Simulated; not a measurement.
# Formation energy of F_i in GaN

An F interstitial, placed in a void of the lattice (F_i) in GaN (P6₃mc), in a supercell of 72 atoms. The energies are r²SCAN results of an electronic-structure code. Formation energies are given with chemical potentials of the pure elements. Each straight piece belongs to one charge state, whose charge is the slope; dots mark the transition levels.

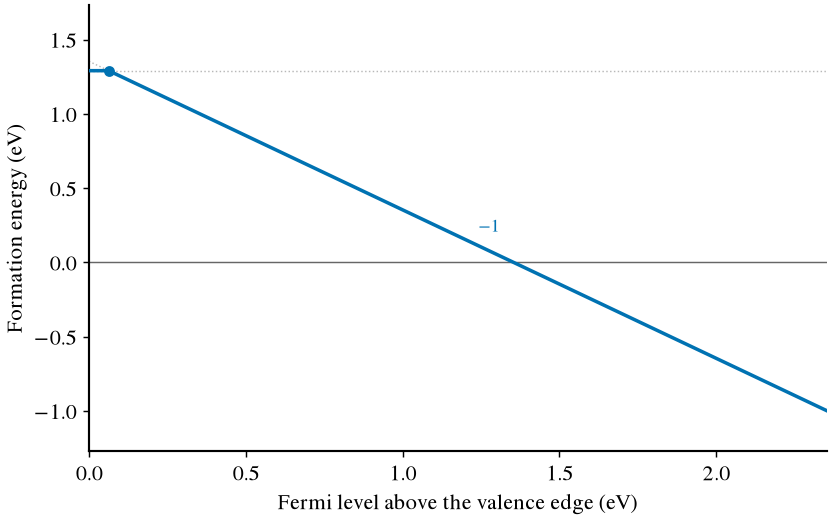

**Which charge state is the lowest with the Fermi level 1.9 eV above the valence edge, and what does the defect cost there?** −1, at −0.55 eV.

**Where is the level ε(0/−1)?** 0.06 eV above the valence edge, which is 2.29 eV below the conduction edge.

**Does it act as a donor or an acceptor when the Fermi level is in the middle of the gap?** As an acceptor: it is negatively charged.

Levels within about 0.2 eV of a band edge can't be told from shallow ones in a cell of 72 atoms. Where a line runs below zero the crystal would take up the defect until the Fermi level has moved. Charge states from 0 to −1 were run. Only this site was run; in some charge states another one may be lower. The corrections for finite cell size reach 0.10 eV. The gap is 2.35 eV in r²SCAN, as a rule still less than the measured one. The chemical potential of F is that of the pure element; where a compound with the host's elements holds it more firmly, the true limit is lower, which raises all these energies alike and leaves the levels alone.

Values given without a source come from calculations.

Measured cost of this study's runs, whether or not they are used above, all on 4 threads of Intel Xeon Platinum 8559C (Emerald Rapids), shared host:

| run | level | formula | atoms | charge | k-mesh | cutoff | wall time |
| --- | --- | --- | --- | --- | --- | --- | --- |
| relaxation of atoms | r2SCAN | Ga36N36F | 73 | -1 | 1×1×1 | 500 eV | 2 min |
| relaxation of atoms | r2SCAN, spin-polarised | Ga36N36F | 73 | 0 | 1×1×1 | 500 eV | 5.2 min |
| relaxation of atoms and bands | r2SCAN | GaN | 4 | 0 | 3×3×2 | 500 eV | 4.2 s |
| SCF, from a saved state | r2SCAN | Ga36N36F | 73 | -1 | 2×2×2 | 500 eV | 1.7 min |
| SCF, from a saved state | r2SCAN, spin-polarised | Ga36N36F | 73 | 0 | 2×2×2 | 500 eV | 4.4 min |
| SCF and fields at the nuclei, from a saved state | r2SCAN, spin-polarised | Ga36N36F | 73 | 0 | 2×2×2 | 500 eV | 4.2 min |
| SCF and bands | r2SCAN | GaN | 4 | 0 | 6×6×4 | 500 eV | 3.1 s |
| place-levels (post-processing) | r2SCAN | Ga36N36F | 73 | 0 | – | – | 0.23 s |

Each time is that of one step. Some steps read the files of earlier runs, which need not all be listed here.
